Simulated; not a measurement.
# Preparing HfO2 (P2_1/c) as a host crystal, part 2 of 2

Aim: the runs on the perfect crystal HfO2 (P2_1/c) that a defect calculation needs first.

Plane-wave PAW DFT, PBEsol; relaxation of the host's cell and atoms; PAW set soft_1 (the session's first sound run).

So far. Step 3 (Dielectric tensors of the host): The principal values of the electronic dielectric tensor are 4.69, 5.07 and 5.10. The principal values of the static dielectric tensor are 14.94, 18.84 and 20.97.

## (4) Defect free supercell relaxed in its symmetry

This cell, the one that will hold the defects, is built from the relaxed host. Its coarser k-points can move the atoms a little, so it is relaxed from the symmetric sites, as the reference for the test of stability.

This step: plane-wave PAW DFT, PBEsol; relaxation of the defect-free supercell in its symmetry; PAW set soft_1.

System of this step: HfO2 (P2_1/c). The cell holds 96 atoms: 32 Hf and 64 O. Cell: a = 10.192 Å, b = 10.355 Å, c = 10.542 Å, α = 90.0°, β = 99.6°, γ = 90.0°.

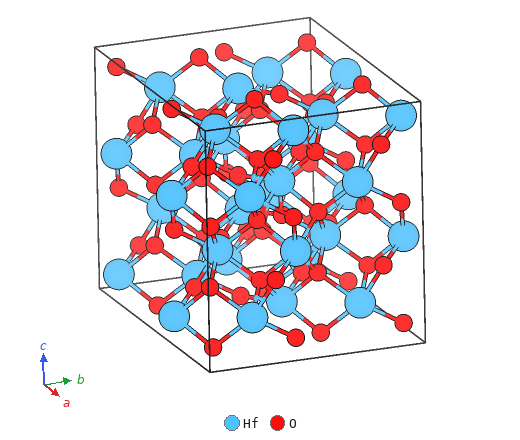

The cell of this step (hafnium blue, oxygen red).

File pristine.symmetric/input.yaml:

```yaml
crystal:
  lattice:
    - [10.1921241429, 0.0, -0.0032967114]
    - [0.0, 10.3550610872, 0.0]
    - [-1.7563542387, 0.0, 10.3946742571]
  atoms:
    - { symbol: Hf, position: [0.1385773138, 0.228511038, 0.3540935296] }
    - { symbol: Hf, position: [0.3614226862, 0.478511038, 0.3959064704] }
    - { symbol: Hf, position: [0.3614226862, 0.271488962, 0.1459064704] }
    - { symbol: Hf, position: [0.1385773138, 0.021488962, 0.1040935296] }
    - { symbol: O, position: [0.2235658705, 0.3708982996, 0.4900109196] }
    - { symbol: O, position: [0.2764341295, 0.1208982996, 0.2599890804] }
    - { symbol: O, position: [0.2764341295, 0.1291017004, 0.0099890804] }
    - { symbol: O, position: [0.2235658705, 0.3791017004, 0.2400109196] }
    - { symbol: O, position: [0.0356475312, 0.1687329528, 0.1703912172] }
    - { symbol: O, position: [0.4643524688, 0.4187329528, 0.0796087828] }
    - { symbol: O, position: [0.4643524688, 0.3312670472, 0.3296087828] }
    - { symbol: O, position: [0.0356475312, 0.0812670472, 0.4203912172] }
    - { symbol: Hf, position: [0.1385773138, 0.228511038, 0.8540935297] }
    - { symbol: Hf, position: [0.3614226862, 0.478511038, 0.8959064704] }
    - { symbol: Hf, position: [0.3614226862, 0.271488962, 0.6459064704] }
    - { symbol: Hf, position: [0.1385773138, 0.021488962, 0.6040935296] }
    - { symbol: O, position: [0.2235658705, 0.3708982996, 0.9900109196] }
    - { symbol: O, position: [0.2764341295, 0.1208982996, 0.7599890804] }
    - { symbol: O, position: [0.2764341295, 0.1291017004, 0.5099890804] }
    - { symbol: O, position: [0.2235658705, 0.3791017004, 0.7400109196] }
    - { symbol: O, position: [0.0356475312, 0.1687329528, 0.6703912171] }
    - { symbol: O, position: [0.4643524688, 0.4187329528, 0.5796087829] }
    - { symbol: O, position: [0.4643524688, 0.3312670472, 0.8296087829] }
    - { symbol: O, position: [0.0356475312, 0.0812670472, 0.9203912172] }
    - { symbol: Hf, position: [0.1385773138, 0.728511038, 0.3540935296] }
    - { symbol: Hf, position: [0.3614226862, 0.978511038, 0.3959064704] }
    - { symbol: Hf, position: [0.3614226862, 0.771488962, 0.1459064704] }
    - { symbol: Hf, position: [0.1385773138, 0.521488962, 0.1040935296] }
    - { symbol: O, position: [0.2235658705, 0.8708982996, 0.4900109196] }
    - { symbol: O, position: [0.2764341295, 0.6208982996, 0.2599890804] }
[... 60 atom lines left out ...]
    - { symbol: O, position: [0.7764341295, 0.6291017004, 0.5099890804] }
    - { symbol: O, position: [0.7235658705, 0.8791017004, 0.7400109196] }
    - { symbol: O, position: [0.5356475312, 0.6687329528, 0.6703912171] }
    - { symbol: O, position: [0.9643524688, 0.9187329528, 0.5796087829] }
    - { symbol: O, position: [0.9643524688, 0.8312670472, 0.8296087829] }
    - { symbol: O, position: [0.5356475312, 0.5812670472, 0.9203912172] }
basis:
  ecutwfc: 420
  xc_grid: 2
hamiltonian:
  xc: pbesol
  pseudopotentials: { kind: paw, paw: { folder: soft_1 }, xc_functional: pbe }
kpoints:
  mp_grid: { grid: [1, 1, 1] }
scf:
  occupations: { method: fermi_dirac, width: 0.01 }
  max_iter: 100
  lower_state_search: "off"
output:
  forces: true
relax:
  f_tol: 0.015
  max_steps: 60
  escape_saddle: false
checkpoint:
  write: "../pristine.symmetric.run"
  compress: false
  write_wavefunctions: false
  write_every: 100000
```

Run with:

```
$ dft run input.yaml --threads 32 --pin off --max-ram 84787MiB --backend cuda --events-out ev --progress --plain --runs-dir out --max-vram 78GiB
```

Numbers of over 12 decimals in the logs are rounded to 6 here.

Output:

```text
[...]
device memory: the entry about to start is reckoned to put 4.2 GiB on a device that reports 162.9 GiB free (of which the cap on the GPU budget leaves the run 78.0 GiB)
GPU FFT provider: cuFFT
GPU libraries: cuBLAS 13.8.1, cuFFT 12.4.0, cuSOLVER 12.3.2
GPU matrix products: emulated (plane waves: as basis.precision tells), large ones in fixed point in workspaces of 1.00 GiB
Crystal: 96 atoms, lattice volume = 1096.995 Å³
Basis set: ecut = 420 eV, 21487 PW (Γ), exchange–correlation on 144×144×144 points (8 copies of the dense FFT grid, shifted against one another)
Bands: 730, of which v1, the nominal top of the filled ones, is band 608 counted from 1 (607 counted from 0)
Symmetry: 32 space group operations
[...]
k-points: 1
[...]
GPU buffer pool allocated for 373248 grid points (all kernels)
GPU transforms: local potential and band sums: pruned to the plane-wave sphere, on 72×72×72
[...]
SCF iter   1: F=—  HF=-535257.853435 eV  |Δ(HF+E_count)|=         —  Δρ=9.32e-2  dr2=7.78e1  Hψ=2163
[...]
SCF iter  10: F=-535233.778017 eV  HF=-535233.778016 eV  |Δ(HF+E_count)|=   1.08e-5  Δρ=1.34e-5  dr2=2.13e-6  Hψ=3176
SCF 1 converged in 10 iterations: F = -535233.778017 eV  dr2 = 2.13e-6
[...]
relax step   1: F+E_penalty+E_count = -535233.77801725 eV  Δ(F+E_penalty+E_count) = +0.000e0 eV  max|allowed force component| = 1.112e-2 eV/Å  Δτ_max = 0.0000 Å  (10 SCF iters, dr2 threshold 5.63e-6 eV, accepted)
[...]
SCF iter   4: F=-535233.778018 eV  HF=-535233.778018 eV  |Δ(HF+E_count)|=   1.71e-7  Δρ=1.51e-6  dr2=2.34e-8  Hψ=3116
SCF 2 converged in 4 iterations: F = -535233.778018 eV  dr2 = 2.34e-8
relax step   2: F+E_penalty+E_count = -535233.77801802 eV  Δ(F+E_penalty+E_count) = -7.732e-7 eV  max|allowed force component| = 1.111e-2 eV/Å  Δτ_max = 0.0000 Å  (4 SCF iters, accepted)
SCF converged after 4 iterations
Free energy (F): -535233.778018 eV
[...]
Internal energy: -535233.778018 eV  (E = F + TS)
E sigma→0 (E₀):  -535233.778018 eV
Fermi energy:    14.982627 eV
[...]
--- Forces (eV/Å), atoms counted from 1 ---
  atom   1  Hf    -0.01021601    -0.00855105    -0.00834951
  atom   2  Hf     0.01021601    -0.00855105     0.00834951
  atom   3  Hf     0.01021601     0.00855105     0.00834951
  atom   4  Hf    -0.01021601     0.00855105    -0.00834951
  atom   5  O     -0.00879871    -0.00194011    -0.00145439
  atom   6  O      0.00879871    -0.00194011     0.00145439
  [... 90 more lines of this table ...]
  max |Σ_I F_I| component: 2.43e-17 eV/Å
--- Relaxed structure (2 steps of the walk, 2 accepted, 0 SCFs on fresh bases) ---
  F+E_penalty+E_count = -535233.77801802 eV   max|allowed force component| = 1.111e-2 eV/Å
  atoms:
    - { symbol: Hf, position: [0.138577, 0.228511, 0.354094] }
    - { symbol: Hf, position: [0.361423, 0.478511, 0.395906] }
    - { symbol: Hf, position: [0.361423, 0.271489, 0.145906] }
    - { symbol: Hf, position: [0.138577, 0.021489, 0.104094] }
    - { symbol: O, position: [0.223566, 0.370898, 0.490011] }
    - { symbol: O, position: [0.2764341295, 0.120898, 0.2599890804] }
  [... 90 more lines of this table ...]
```

It took 2.3 s on 1 × NVIDIA GB200 with 32 threads of Arm Neoverse V2, shared host; peak memory 1.1 GiB.

No atom moved by 0.005 Å in the relaxation.

## (5) Defect free supercell relaxed from displaced atoms

This step: plane-wave PAW DFT, PBEsol; relaxation of the defect-free supercell from random displacements, a test of the host's stability; PAW set soft_1.

pristine.rattled/input.yaml, as its differences from pristine.symmetric/input.yaml of step 4:

```diff
@@ -59,6 +59,6 @@
   f_tol: 0.015
-  max_steps: 60
-  escape_saddle: false
+  max_steps: 120
+  random_displacement: { amplitude: 0.06, seed: 9852 }
 checkpoint:
-  write: "../pristine.symmetric.run"
+  write: "../pristine.rattled.run"
   compress: false
```

Output:

```text
[...]
Crystal: 96 atoms, lattice volume = 1096.995 Å³
Basis set: ecut = 420 eV, 21487 PW (Γ), exchange–correlation on 144×144×144 points (8 copies of the dense FFT grid, shifted against one another)
Bands: 730, of which v1, the nominal top of the filled ones, is band 608 counted from 1 (607 counted from 0)
Symmetry: 1 space group operations
k-points: 1
[...]
SCF iter   1: F=—  HF=-535255.609255 eV  |Δ(HF+E_count)|=         —  Δρ=9.36e-2  dr2=7.92e1  Hψ=2164
[...]
SCF iter   2: F=—  HF=-535237.401422 eV  |Δ(HF+E_count)|=    1.82e1  Δρ=4.19e-2  dr2=1.81e1  Hψ=1422
[...]
SCF iter  11: F=-535231.102847 eV  HF=-535231.102847 eV  |Δ(HF+E_count)|=   2.16e-6  Δρ=1.50e-5  dr2=2.22e-6  Hψ=3393
SCF 1 converged in 11 iterations: F = -535231.102847 eV  dr2 = 2.22e-6
[...]
relax step   1: F+E_penalty+E_count = -535231.10284700 eV  Δ(F+E_penalty+E_count) = +0.000e0 eV  max|allowed force component| = 2.372e0 eV/Å  Δτ_max = 0.0000 Å  (11 SCF iters, dr2 threshold 5.63e-6 eV, accepted)
[...]
relax step   2: F+E_penalty+E_count = -535232.94953446 eV  Δ(F+E_penalty+E_count) = -1.847e0 eV  max|allowed force component| = 1.066e0 eV/Å  Δτ_max = 0.1253 Å  (7 SCF iters, dr2 threshold 1.00e-4 eV, accepted)
relax step   3: F+E_penalty+E_count = -535233.77684443 eV  Δ(F+E_penalty+E_count) = -8.273e-1 eV  max|allowed force component| = 2.964e-2 eV/Å  Δτ_max = 0.0780 Å  (6 SCF iters, dr2 threshold 7.10e-5 eV, accepted)
relax step   4: F+E_penalty+E_count = -535233.77688016 eV  Δ(F+E_penalty+E_count) = -3.573e-5 eV  max|allowed force component| = 2.967e-2 eV/Å  Δτ_max = 0.0000 Å  (6 SCF iters, accepted)
[...]
SCF iter   1: F=—  HF=-535233.770746 eV  |Δ(HF+E_count)|=         —  Δρ=6.61e-4  dr2=2.36e-3  Hψ=1336
[...]
SCF iter   2: F=—  HF=-535233.770278 eV  |Δ(HF+E_count)|=   4.68e-4  Δρ=3.35e-4  dr2=5.38e-4  Hψ=840
[...]
SCF iter   7: F=-535233.778671 eV  HF=-535233.778671 eV  |Δ(HF+E_count)|=   1.34e-7  Δρ=1.37e-6  dr2=2.20e-8  Hψ=3105
SCF 5 converged in 7 iterations: F = -535233.778671 eV  dr2 = 2.20e-8
[...]
relax step   5: F+E_penalty+E_count = -535233.77867139 eV  Δ(F+E_penalty+E_count) = -1.791e-3 eV  max|allowed force component| = 2.048e-3 eV/Å  Δτ_max = 0.0085 Å  (7 SCF iters, accepted)
SCF converged after 7 iterations
Free energy (F): -535233.778671 eV
[...]
Internal energy: -535233.778671 eV  (E = F + TS)
E sigma→0 (E₀):  -535233.778671 eV
Fermi energy:    14.981588 eV
[...]
--- Forces (eV/Å), atoms counted from 1 ---
  atom   1  Hf     0.00115660    -0.00089431     0.00152728
  atom   2  Hf     0.00010860    -0.00070599     0.00071238
  atom   3  Hf    -0.00014294    -0.00066971     0.00204814
  atom   4  Hf     0.00116251     0.00073768     0.00004150
  atom   5  O     -0.00096173    -0.00020681     0.00054795
  atom   6  O     -0.00001977    -0.00038117    -0.00006870
  [... 90 more lines of this table ...]
  max |Σ_I F_I| component: 9.63e-5 eV/Å
--- Relaxed structure (5 steps of the walk, 5 accepted, 0 SCFs on fresh bases) ---
  F+E_penalty+E_count = -535233.77867139 eV   max|allowed force component| = 2.048e-3 eV/Å
  atoms:
    - { symbol: Hf, position: [0.139119, 0.228747, 0.354472] }
    - { symbol: Hf, position: [0.362004, 0.478742, 0.396317] }
    - { symbol: Hf, position: [0.361993, 0.271880, 0.146314] }
    - { symbol: Hf, position: [0.139115, 0.021873, 0.104482] }
    - { symbol: O, position: [0.224051, 0.371222, 0.490358] }
    - { symbol: O, position: [0.277082, 0.121209, 0.260435] }
  [... 90 more lines of this table ...]
```

Elapsed: 4.3 s, on 1 × NVIDIA GB200 with 32 threads; peak memory 1.2 GiB; 15 s of CPU time.

Relaxation path:

```csv
step,energy less that of the first step (eV),largest force component (eV/Å)
1,0.0000,2.3719
2,-1.8467,1.0657
3,-2.6740,0.0296
4,-2.6740,0.0297
5,-2.6758,0.0020
```

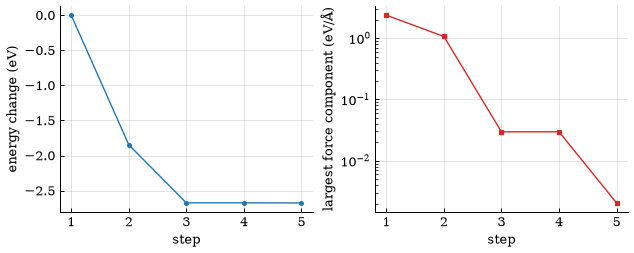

Energy and largest force along the relaxation.

The relaxation ends 28 meV an atom lower than the displaced start, with a largest force component of 0.0020 eV/Å.

## (6) Host on a dense mesh

This step: plane-wave PAW DFT, PBEsol; single point of the defect-free host, a test of the k-point sampling; PAW set soft_1.

System of this step: HfO2 (P2_1/c). Symmetry: P2_1/c, No. 14, monoclinic system. Conventional cell: a = 5.096 Å, b = 5.178 Å, c = 5.271 Å, α = 90.00°, β = 99.61°, γ = 90.00°. Hf has 7 O at 2.04 to 2.23 Å nearest. Nearest to O lie 4 Hf at 2.14 to 2.23 Å. O has 3 Hf at 2.04 to 2.13 Å nearest. Farther neighbours and most contacts between anions are not listed.

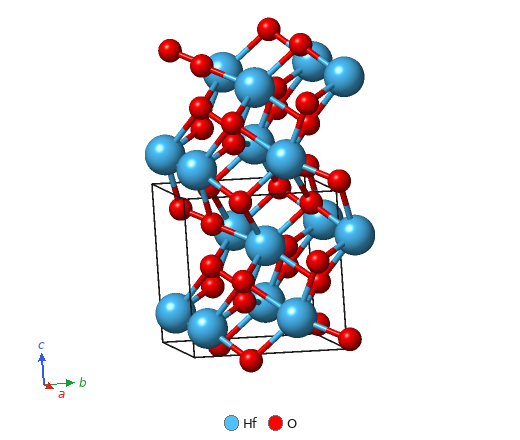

The cell of this step (hafnium blue, oxygen red). 2×1×2 cells are drawn.

File dense/input.yaml:

```yaml
crystal:
  lattice:
    - [5.0960620715, 0.0, -0.0016483557]
    - [0.0, 5.1775305436, 0.0]
    - [-0.8781771194, 0.0, 5.1973371285]
  atoms:
    - { symbol: Hf, position: [0.2771546276, 0.4570220761, 0.7081870593] }
    - { symbol: Hf, position: [0.7228453724, 0.9570220761, 0.7918129407] }
    - { symbol: Hf, position: [0.7228453724, 0.5429779239, 0.2918129407] }
    - { symbol: Hf, position: [0.2771546276, 0.0429779239, 0.2081870593] }
    - { symbol: O, position: [0.447131741, 0.7417965992, 0.9800218393] }
    - { symbol: O, position: [0.552868259, 0.2417965992, 0.5199781607] }
    - { symbol: O, position: [0.552868259, 0.2582034008, 0.0199781607] }
    - { symbol: O, position: [0.447131741, 0.7582034008, 0.4800218393] }
    - { symbol: O, position: [0.0712950624, 0.3374659056, 0.3407824343] }
    - { symbol: O, position: [0.9287049376, 0.8374659056, 0.1592175657] }
    - { symbol: O, position: [0.9287049376, 0.6625340944, 0.6592175657] }
    - { symbol: O, position: [0.0712950624, 0.1625340944, 0.8407824343] }
basis:
  ecutwfc: 420
  xc_grid: 2
hamiltonian:
  xc: pbesol
  pseudopotentials: { kind: paw, paw: { folder: soft_1 }, xc_functional: pbe }
kpoints:
  mp_grid: { grid: [6, 6, 6] }
scf:
  occupations: { method: fermi_dirac, width: 0.01 }
  max_iter: 100
  lower_state_search: "off"
checkpoint:
  write: "../dense.run"
  compress: false
  write_wavefunctions: false
  write_every: 100000
```

Run with:

```
$ dft run input.yaml --threads 32 --pin off --max-ram 84787MiB --backend cpu --events-out ev --progress --plain --runs-dir out
```

Output:

```text
[...]
Crystal: 12 atoms, lattice volume = 137.124 Å³
Basis set: ecut = 420 eV, 2689 PW (Γ), exchange–correlation on 72×72×72 points (8 copies of the dense FFT grid, shifted against one another)
Bands: 88, of which v1, the nominal top of the filled ones, is band 76 counted from 1 (75 counted from 0)
Symmetry: 4 space group operations
[...]
k-points: 80 of 216
[...]
SCF iter   1: F=—  HF=-66907.278389 eV  |Δ(HF+E_count)|=         —  Δρ=9.33e-2  dr2=9.75e0  Hψ=21651
[...]
SCF iter  11: F=-66904.260422 eV  HF=-66904.260422 eV  |Δ(HF+E_count)|=   1.74e-7  Δρ=3.92e-6  dr2=2.10e-8  Hψ=20239
SCF 1 converged in 11 iterations: F = -66904.260422 eV  dr2 = 2.10e-8
[...]
SCF converged after 11 iterations
Free energy (F): -66904.260422 eV
[...]
Internal energy: -66904.260422 eV  (E = F + TS)
E sigma→0 (E₀):  -66904.260422 eV
Fermi energy:    14.981108 eV
[...]
```

It took 2.9 s on 32 threads; peak memory 2 GiB.

## (7) Defect free supercell at the zone centre

System of this step: HfO2 (P2_1/c). The cell holds 96 atoms: 32 Hf and 64 O. Its edges and angles: a = 10.192 Å, b = 10.355 Å, c = 10.542 Å, α = 90.0°, β = 99.6°, γ = 90.0°.

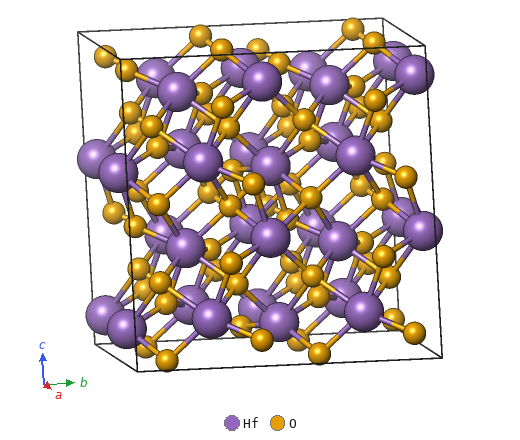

The cell of this step (hafnium purple, oxygen orange).

pristine.sampling_gamma/input.yaml, as its differences from pristine.rattled/input.yaml of step 5:

```diff
@@ -55,10 +55,4 @@
   lower_state_search: "off"
-output:
-  forces: true
-relax:
-  f_tol: 0.015
-  max_steps: 120
-  random_displacement: { amplitude: 0.06, seed: 9852 }
 checkpoint:
-  write: "../pristine.rattled.run"
+  write: "../pristine.sampling_gamma.run"
   compress: false
```

Run with:

```
$ dft run input.yaml --threads 32 --pin off --max-ram 84787MiB --backend cuda --events-out ev --progress --plain --runs-dir out --max-vram 78GiB
```

Output:

```text
[...]
GPU FFT provider: cuFFT
GPU libraries: cuBLAS 13.8.1, cuFFT 12.4.0, cuSOLVER 12.3.2
[...]
Crystal: 96 atoms, lattice volume = 1096.995 Å³
Basis set: ecut = 420 eV, 21487 PW (Γ), exchange–correlation on 144×144×144 points (8 copies of the dense FFT grid, shifted against one another)
Bands: 704, of which v1, the nominal top of the filled ones, is band 608 counted from 1 (607 counted from 0)
Symmetry: 32 space group operations
[...]
k-points: 1
[...]
GPU buffer pool allocated for 373248 grid points (all kernels)
[...]
SCF iter   1: F=—  HF=-535257.859317 eV  |Δ(HF+E_count)|=         —  Δρ=9.32e-2  dr2=7.78e1  Hψ=2137
[...]
SCF iter  12: F=-535233.778018 eV  HF=-535233.778018 eV  |Δ(HF+E_count)|=   1.15e-7  Δρ=1.51e-6  dr2=1.78e-8  Hψ=2002
SCF 1 converged in 12 iterations: F = -535233.778018 eV  dr2 = 1.78e-8
[...]
SCF converged after 12 iterations
Free energy (F): -535233.778018 eV
[...]
Internal energy: -535233.778018 eV  (E = F + TS)
E sigma→0 (E₀):  -535233.778018 eV
Fermi energy:    14.982631 eV
[...]
```

It took 1.5 s on 1 × NVIDIA GB200 with 32 threads; peak memory 1.1 GiB; 3.9 s of CPU time.

## (8) What came out

* primitive cell vectors, lengths: 5.096, 5.178, 5.271 Å
* electronic dielectric constant: principal values (4.69, 5.07, 5.10)
* static dielectric constant: principal values (14.94, 18.84, 20.97)
* gap on the k-mesh of the response run (PBEsol): 4.03 eV
* supercell relaxed in its symmetry less the displaced and relaxed one: 0.001 eV
* energy an atom at the zone centre alone less that on the dense mesh: 0.003 eV

In words: Step 5: The energy fell by 2.676 eV from the randomly displaced start; the atoms end within 0.005 Å of the sites as typed, once the mean shift is taken out. The displaced cell ends within 0.01 eV of the symmetric one relaxed in its symmetry, so no lower structure shows in this supercell. The k-mesh can miss the band edges, so this gap is an upper bound at this level. All at zero temperature.

[Logs are printed without paths, hosts, clocks, repeated set-up lines and the standing remarks that a program may print on its own settings, such as how far it seeks lower states.]

[Hosts, paths, dates, database ids (printed as entryN), source tags and the programs' standing remarks are cut or masked in the printed files.]

[Runs of the host that timed out are not shown.]

[For some hosts the program warned that the k-mesh of the response run may be too coarse for force constants and the static dielectric constant; such warnings are not always shown.]
